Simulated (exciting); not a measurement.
**Electron–core-hole interaction in the Ag L₃ spectrum of AgI**

How far do the exchange and direct terms reshape the Ag L₃ edge of AgI?

Calculated with exciting sodium; X-ray absorption, core-level Bethe-Salpeter equation, exchange and statically screened direct term, Tamm-Dancoff, all-electron LAPW+lo PBE.

The database entry behind the starting cell differs from later determinations by our own check (about 0.3 % short), so it need not match the best structure at ambient conditions.

### Step 1. The structure

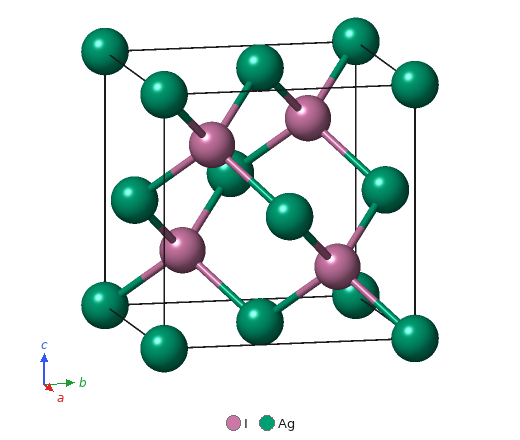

The cell as given, slightly off an axis (iodine pink, silver teal). This picture shows the conventional cell, with its axes. Bonds to atoms that aren't drawn are left out. Some periodic images of atoms are drawn too.

Structure file:

```xyz
2
Lattice="0.0000 3.2365 3.2365 3.2365 0.0000 3.2365 3.2365 3.2365 0.0000" Properties=species:S:1:pos:R:3 pbc="T T T"
I     4.8548    4.8548    4.8548
Ag    0.0000    0.0000    0.0000
```

Differences between curves are given as r.m.s. difference over r.m.s. height.

### Step 2. Ground state

The species files are the program's own, with muffin-tin radii set in the input.

Input file input.xml:

```
<input>
  <title>AgI</title>
  <structure speciespath="." autormt="false" epslat="1.0e-5">
    <crystal>
      <basevect>0.0000000000 6.1160986012 6.1160986012</basevect>
      <basevect>6.1160986012 0.0000000000 6.1160986012</basevect>
      <basevect>6.1160986012 6.1160986012 0.0000000000</basevect>
    </crystal>
    <species speciesfile="I.xml" rmt="2.300">
      <atom coord="0.7500000000 0.7500000000 0.7500000000"/>
    </species>
    <species speciesfile="Ag.xml" rmt="2.300">
      <atom coord="0.0000000000 0.0000000000 0.0000000000"/>
    </species>
  </structure>
  <groundstate do="fromscratch" xctype="GGA_PBE" ngridk="4 4 4" rgkmax="7" gmaxvr="14" nempty="8" swidth="0.001" maxscl="100" epsengy="1e-5"/>
</input>
```

Launch:

```console
OMP_NUM_THREADS=1 mpirun -n 4 exciting
```

Numbers of over 12 decimals in the logs are rounded to 6 here.

The program printed:

```text
EXCITING SODIUM started
********************************************************************************
* Ground-state run starting from atomic densities                              *
********************************************************************************
+ Starting initialization                                                      +
[... lattice and species ...]
 Spin treatment                             :    spin-unpolarised
 Number of Bravais lattice symmetries       :      48
[...]
valence-band maximum at    1      0.0000  0.0000  0.0000
     conduction-band minimum at    1      0.0000  0.0000  0.0000
+ Self-consistent loop stopped                                                 +
 STATE.OUT is written
********************************************************************************
* Groundstate module stopped                                                   *
********************************************************************************
 Total time spent (seconds)                 :        20.12
| EXCITING SODIUM stopped                                                      =
[key lines of the parts left out:]
Total energy                               :    -12436.37069532
Fermi energy                               :         0.12525270
```

The job ended after 21 s (4 MPI ranks of Arm Neoverse V2, shared host).

The mesh shows a gap of 1.31 eV. Core levels (Dirac, from the valence top):

| atom | level | energy (eV) |
| --- | --- | --- |
| Ag | 2s1/2 | -3722.4 |
| Ag | 2p1/2 | -3458.8 |
| Ag | 2p3/2 | -3283.5 |
| Ag | 3s1/2 | -679.0 |
| Ag | 3p1/2 | -574.2 |
| Ag | 3p3/2 | -543.2 |
| Ag | 3d3/2 | -357.7 |
| Ag | 3d5/2 | -351.5 |

### Step 3. A richer basis for the empty states

Each species file gets more local orbitals, built from u and its energy derivative at 0.15 Ha and u at 0.9 Ha.

input.xml is that of step 2.

Input file SPECIES.xml, added lines:

```
<lo l="L">  <!-- L = 0, 1, 2 -->
  <wf matchingOrder="0" trialEnergy="0.1500" searchE="false"/>
  <wf matchingOrder="1" trialEnergy="0.1500" searchE="false"/>
  <wf matchingOrder="0" trialEnergy="0.9000" searchE="false"/>
</lo>
```

Launch:

```console
OMP_NUM_THREADS=1 mpirun -n 4 exciting
```

The program printed:

```text
EXCITING SODIUM started
********************************************************************************
* Ground-state run starting from atomic densities                              *
********************************************************************************
+ Starting initialization                                                      +
[... lattice and species ...]
 Spin treatment                             :    spin-unpolarised
 Number of Bravais lattice symmetries       :      48
[...]
valence-band maximum at    1      0.0000  0.0000  0.0000
     conduction-band minimum at    1      0.0000  0.0000  0.0000
+ Self-consistent loop stopped                                                 +
 STATE.OUT is written
********************************************************************************
* Groundstate module stopped                                                   *
********************************************************************************
 Total time spent (seconds)                 :        19.10
| EXCITING SODIUM stopped                                                      =
[key lines of the parts left out:]
Total energy                               :    -12436.37114830
Fermi energy                               :         0.12568839
```

Wall time 21 s (4 MPI ranks).

Against the first ground state the total energy moves by -6 meV an atom and the gap by -0.01 eV.

### Step 4. Screening, kernels and BSE for Ag atom 2

The absorber has 4 I at 2.80 Å (tetrahedral, site symmetry -43m).

input.xml, as its differences from that of step 3:

```diff
@@ -15,3 +15,19 @@
   </structure>
-  <groundstate do="fromscratch" xctype="GGA_PBE" ngridk="4 4 4" rgkmax="7" gmaxvr="14" nempty="8" swidth="0.001" maxscl="100" epsengy="1e-5"/>
+  <groundstate do="skip" xctype="GGA_PBE" ngridk="4 4 4" rgkmax="7" gmaxvr="14" nempty="8" swidth="0.001" maxscl="100" epsengy="1e-5"/>
+  <xs xstype="BSE" ngridk="4 4 4" ngridq="4 4 4" vkloff="0.097 0.273 0.493" rgkmax="7" nempty="29" gqmax="3" lmaxapwwf="5" lmaxemat="3" broad="0.04410" tevout="true">
+    <energywindow intv="120.271 121.888" points="439"/>
+    <screening screentype="full" nempty="50"/>
+    <BSE xas="true" xasspecies="2" xasatom="1" xasedge="L3" bsetype="singlet" nstlxas="1 25"/>
+    <qpointset>
+      <qpoint>0 0 0</qpoint>
+    </qpointset>
+    <plan>
+      <doonly task="xsgeneigvec"/>
+      <doonly task="writepmatxs"/>
+      <doonly task="scrgeneigvec"/>
+      <doonly task="scrwritepmat"/>
+      <doonly task="screen"/>
+      <doonly task="scrcoulint"/>
+    </plan>
+  </xs>
 </input>
```

Input file input.xml for the exchange start (cutoff and plan only):

```
  gqmax="2"
  <plan>
    <doonly task="exccoulint"/>
  </plan>
```

Input file input.xml for the last start (plan only):

```
  <plan>
    <doonly task="bse"/>
  </plan>
```

Launch:

```console
OMP_NUM_THREADS=1 mpirun -n 4 exciting
OMP_NUM_THREADS=1 mpirun -n 4 exciting
OMP_NUM_THREADS=4 exciting
```

The program printed:

```text
| EXCITING SODIUM started for task xsgeneigvec ( 301)                          =
One-shot GS runs for BSE calculations
One-shot GS runs for k+qmt/2 grids
Info(xsgeneigvec): Generating eigenvectors for Q-point      1
Info(xsgeneigvec): Generation of eigenvectors finished
| EXCITING SODIUM started for task writepmatxs ( 320)                          =
Info(writepmatxs): Momentum matrix elements finished
| EXCITING SODIUM started for task scrgeneigvec ( 401)                         =
One-shot GS runs for BSE calculations
One-shot GS runs for k+qmt/2 grids
[...]
Info(setup_bse_block): Setting up RR part of hamiltonian
Info(setup_bse_block): Singlet spin state
Info(bse): Diagonalizing RR Hamiltonian (TDA)
Info(bse): Invoking Lapack routine ZHEEVR
      6400 eigen solutions found in the interval:
         i1=       1 i2=    6400
Info(bse): Writing excition energies and oscillator strengths to text file.
Info(makespectrum_dist): Making spectrum using formula for coupling with time reversed AR basis.
Info(makespectrum_dist): Using formalism for vanishing momentum transfer.
Info(writederived): Writing quantities derived from the macroscopic dielectric function.
Info(bselauncher): Spectrum finished for iqmt=  1
Info(bselauncher): All done for BSE type singlet
```

It took 15 min on 4 MPI ranks.

Wall time by task: xsgeneigvec 5.5 s, writepmatxs 7.4 s, scrgeneigvec 3.1 s, scrwritepmat 2.4 s, screen 99 s, scrcoulint 3.9 min, exccoulint 6.2 min, bse 2.6 min.

The Ag L₃ spectrum of Ag atom 2 (energy from the Kohn–Sham onset, core level to the lowest empty state found on the meshes used, 3284.74 eV; the ground-state mesh sets it, and the shifted mesh has its lowest transition 0.54 eV above it; Im ε scaled to the maximum of the singlet run; cut below the end of the band set):

| E (eV) | Im ε |
| --- | --- |
| -9.0 | 0.03 |
| -8.0 | 0.03 |
| -7.0 | 0.04 |
| -6.0 | 0.05 |
| -5.0 | 0.06 |
| -4.0 | 0.07 |
| -3.0 | 0.09 |
| -2.0 | 0.13 |
| -1.0 | 0.21 |
| 0.0 | 0.35 |
| 1.0 | 0.58 |
| 2.0 | 0.82 |
| 3.0 | 0.84 |
| 4.0 | 0.87 |
| 5.0 | 0.88 |
| 6.0 | 0.92 |
| 7.0 | 0.99 |
| 8.0 | 1.00 |
| 9.0 | 0.99 |
| 10.0 | 0.96 |
| 11.0 | 0.92 |
| 12.0 | 0.93 |
| 13.0 | 0.94 |
| 14.0 | 0.90 |
| 15.0 | 0.88 |
| 16.0 | 0.86 |
| 17.0 | 0.88 |
| 18.0 | 0.90 |
| 19.0 | 0.87 |
| 20.0 | 0.78 |
| 21.0 | 0.70 |

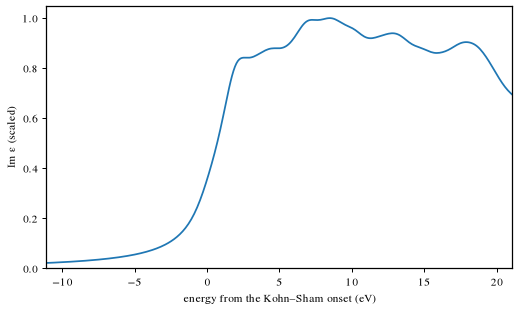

The Ag L₃ edge of Ag atom 2.

Maxima (height): 8.4 eV (1.00), 12.9 eV (0.94) and 17.9 eV (0.90).

The Hamiltonian has 6400 rows. The lowest groups of eigenvalues and the brightest ones, on the scale above (the program counts from the shifted mesh's onset, 0.54 eV higher). Core spinors bring spin-forbidden partners, so dark means forbidden by spin or by symmetry, and the shifted mesh splits states that symmetry would keep together:

| energy (eV) | states within 10 meV | relative strength |
| --- | --- | --- |
| 0.003 | 4 | 0.74 |
| 0.385 | 4 | 0.74 |
| 0.633 | 4 | 0.35 |
| 0.823 | 4 | 0.20 |
| 0.942 | 4 | 0.14 |
| 1.031 | 4 | 0.092 |
| 1.922 | 8 | 0.70 |
| 2.130 | 4 | 1.00 |
| 3.314 | 8 | 0.79 |
| 6.849 | 4 | 0.77 |
| 6.875 | 4 | 0.73 |

### Step 5. Independent particles

input.xml, as its differences from that of step 4:

```diff
@@ -19,3 +19,3 @@
     <screening screentype="full" nempty="50"/>
-    <BSE xas="true" xasspecies="2" xasatom="1" xasedge="L3" bsetype="singlet" nstlxas="1 25"/>
+    <BSE xas="true" xasspecies="2" xasatom="1" xasedge="L3" bsetype="IP" nstlxas="1 25"/>
     <qpointset>
@@ -24,8 +24,3 @@
     <plan>
-      <doonly task="xsgeneigvec"/>
-      <doonly task="writepmatxs"/>
-      <doonly task="scrgeneigvec"/>
-      <doonly task="scrwritepmat"/>
-      <doonly task="screen"/>
-      <doonly task="scrcoulint"/>
+      <doonly task="bse"/>
     </plan>
```

Launch:

```console
OMP_NUM_THREADS=4 exciting
```

The program printed:

```text
| EXCITING SODIUM started for task bse ( 445)                                  =
Info(bselauncher): Init time:    0.716606
Info(bselauncher): Setting up and diagonalizing BSE Hamiltonian.
Info(bselauncher): Using momentum transfer vectors from list :   1 to  1
Info(bselauncher): Distributing qmt-points over   1 processes.
Info(bselauncher): BSE type: IP
Info(bselauncher): Momentum transfer list index: iqmt=  1
Info(bselauncher): Momentum transfer: vqmtl=   0.000   0.000   0.000
Info(bse): Inspecting occupations...
Info(setranges_modxs): Number of non-reduced k-points:       64
[...]
highest unoccupied state:  43
  Opening gap with a scissor of:      0.000/H      0.000/eV
Info(select_transitions): Number of participating transitions:    6400
Info(bse): Selecting transitions...
Info(bse):bsegap (eV):  3285.286903
Info(bse): IP requested, nothing much to do
Info(bse): Writing excition energies and oscillator strengths to text file.
Info(makespectrum_dist): Making spectrum using formula for coupling with time reversed AR basis.
Info(makespectrum_dist): Using formalism for vanishing momentum transfer.
Info(writederived): Writing quantities derived from the macroscopic dielectric function.
Info(bselauncher): Spectrum finished for iqmt=  1
Info(bselauncher): All done for BSE type IP
```

It took 1.5 s on 4 threads.

Maxima (height): 14.1 eV (0.95) and 19.9 eV (1.08). Against the singlet run the r.m.s. difference is 24 %. Moving the earlier curve by +2.3 eV leaves 13 %. The highest maximum lies at 19.9 eV (1.08), against 8.4 eV (1.00).

### Step 6. Exchange alone

input.xml, as its differences from that of step 5:

```diff
@@ -19,3 +19,3 @@
     <screening screentype="full" nempty="50"/>
-    <BSE xas="true" xasspecies="2" xasatom="1" xasedge="L3" bsetype="IP" nstlxas="1 25"/>
+    <BSE xas="true" xasspecies="2" xasatom="1" xasedge="L3" bsetype="RPA" nstlxas="1 25"/>
     <qpointset>
```

Launch:

```console
OMP_NUM_THREADS=4 exciting
```

The program printed:

```text
| EXCITING SODIUM started for task bse ( 445)                                  =
Info(bselauncher): Init time:    0.835807
Info(bselauncher): Setting up and diagonalizing BSE Hamiltonian.
Info(bselauncher): Using momentum transfer vectors from list :   1 to  1
Info(bselauncher): Distributing qmt-points over   1 processes.
Info(bselauncher): BSE type: RPA
Info(bselauncher): Momentum transfer list index: iqmt=  1
Info(bselauncher): Momentum transfer: vqmtl=   0.000   0.000   0.000
Info(bse): Inspecting occupations...
Info(setranges_modxs): Number of non-reduced k-points:       64
[...]
Info(setup_bse_block): Setting up RR part of hamiltonian
Info(setup_bse_block): Using RPA approximation
Info(bse): Diagonalizing RR Hamiltonian (TDA)
Info(bse): Invoking Lapack routine ZHEEVR
      6400 eigen solutions found in the interval:
         i1=       1 i2=    6400
Info(bse): Writing excition energies and oscillator strengths to text file.
Info(makespectrum_dist): Making spectrum using formula for coupling with time reversed AR basis.
Info(makespectrum_dist): Using formalism for vanishing momentum transfer.
Info(writederived): Writing quantities derived from the macroscopic dielectric function.
Info(bselauncher): Spectrum finished for iqmt=  1
Info(bselauncher): All done for BSE type RPA
```

Wall time 2.6 min (4 threads).

Maxima (height): 14.1 eV (0.95) and 19.9 eV (1.08). The spectrum is that of the independent-particle run within 1 %.

### Step 7. A changed run

In this try the input is made faulty on purpose, to show what that does.

input.xml, as its differences from that of step 6:

```diff
@@ -18,4 +18,4 @@
     <energywindow intv="120.271 121.888" points="439"/>
-    <screening screentype="full" nempty="50"/>
-    <BSE xas="true" xasspecies="2" xasatom="1" xasedge="L3" bsetype="RPA" nstlxas="1 25"/>
+    <screening screentype="full" nempty="3"/>
+    <BSE xas="true" xasspecies="2" xasatom="1" xasedge="L3" bsetype="singlet" nstlxas="1 25"/>
     <qpointset>
@@ -24,3 +24,6 @@
     <plan>
-      <doonly task="bse"/>
+      <doonly task="scrgeneigvec"/>
+      <doonly task="scrwritepmat"/>
+      <doonly task="screen"/>
+      <doonly task="scrcoulint"/>
     </plan>
```

Input file input.xml for the last start (plan only):

```
  <plan>
    <doonly task="bse"/>
  </plan>
```

Launch:

```console
OMP_NUM_THREADS=1 mpirun -n 4 exciting
OMP_NUM_THREADS=4 exciting
```

The program printed:

```text
| EXCITING SODIUM started for task scrgeneigvec ( 401)                         =
One-shot GS runs for BSE calculations
One-shot GS runs for k+qmt/2 grids
Info(xsgeneigvec): Generating eigenvectors for Q-point      1
Using screening GS parameters.
Info(xsgeneigvec): Generation of eigenvectors finished
| EXCITING SODIUM started for task scrwritepmat ( 420)                         =
Info(writepmatxs): Momentum matrix elements finished
Info(scrwritepmat): Momentum matrix elements for screening finished
| EXCITING SODIUM started for task screen ( 430)                               =
[...]
Info(setup_bse_block): Setting up RR part of hamiltonian
Info(setup_bse_block): Singlet spin state
Info(bse): Diagonalizing RR Hamiltonian (TDA)
Info(bse): Invoking Lapack routine ZHEEVR
      6400 eigen solutions found in the interval:
         i1=       1 i2=    6400
Info(bse): Writing excition energies and oscillator strengths to text file.
Info(makespectrum_dist): Making spectrum using formula for coupling with time reversed AR basis.
Info(makespectrum_dist): Using formalism for vanishing momentum transfer.
Info(writederived): Writing quantities derived from the macroscopic dielectric function.
Info(bselauncher): Spectrum finished for iqmt=  1
Info(bselauncher): All done for BSE type singlet
```

The job ended after 6.8 min (4 MPI ranks).

The input has a fault: far too few empty states in the screening. Against the singlet run the r.m.s. difference is 10 %. The highest maximum lies at 6.9 eV (1.05), against 8.4 eV (1.00). The first bright state moves from 0.00 to -0.36 eV. Too few states underscreen, so the attraction is too strong.

| E (eV) | first run | this run |
| --- | --- | --- |
| -9.0 | 0.03 | 0.03 |
| -8.0 | 0.03 | 0.04 |
| -7.0 | 0.04 | 0.04 |
| -6.0 | 0.05 | 0.05 |
| -5.0 | 0.06 | 0.06 |
| -4.0 | 0.07 | 0.08 |
| -3.0 | 0.09 | 0.11 |
| -2.0 | 0.13 | 0.17 |
| -1.0 | 0.21 | 0.29 |
| 0.0 | 0.35 | 0.46 |
| 1.0 | 0.58 | 0.72 |
| 2.0 | 0.82 | 0.96 |
| 3.0 | 0.84 | 0.94 |
| 4.0 | 0.87 | 0.97 |
| 5.0 | 0.88 | 0.96 |
| 6.0 | 0.92 | 1.00 |
| 7.0 | 0.99 | 1.05 |
| 8.0 | 1.00 | 1.04 |
| 9.0 | 0.99 | 1.01 |
| 10.0 | 0.96 | 0.96 |
| 11.0 | 0.92 | 0.90 |
| 12.0 | 0.93 | 0.91 |
| 13.0 | 0.94 | 0.90 |
| 14.0 | 0.90 | 0.85 |
| 15.0 | 0.88 | 0.83 |
| 16.0 | 0.86 | 0.81 |
| 17.0 | 0.88 | 0.83 |
| 18.0 | 0.90 | 0.82 |
| 19.0 | 0.87 | 0.76 |
| 20.0 | 0.78 | 0.67 |
| 21.0 | 0.70 | 0.60 |

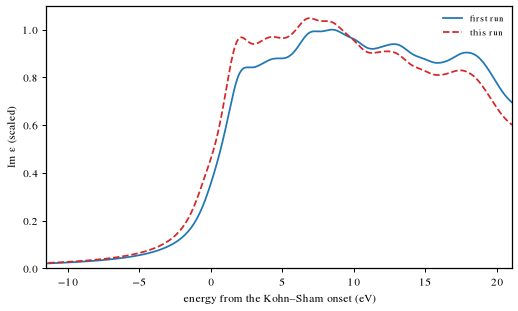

This run beside the first singlet run.

[end of part 1 of 2]

[Banner, clock and machine lines of the logs are left out without a mark of their own.]

[Logs are printed without paths, hosts, clocks, repeated set-up lines and the standing remarks that a program may print on its own settings, such as how far it seeks lower states.]

[Hosts, paths, dates, database ids (printed as entryN), source tags and the programs' standing remarks are cut or masked in the printed files.]
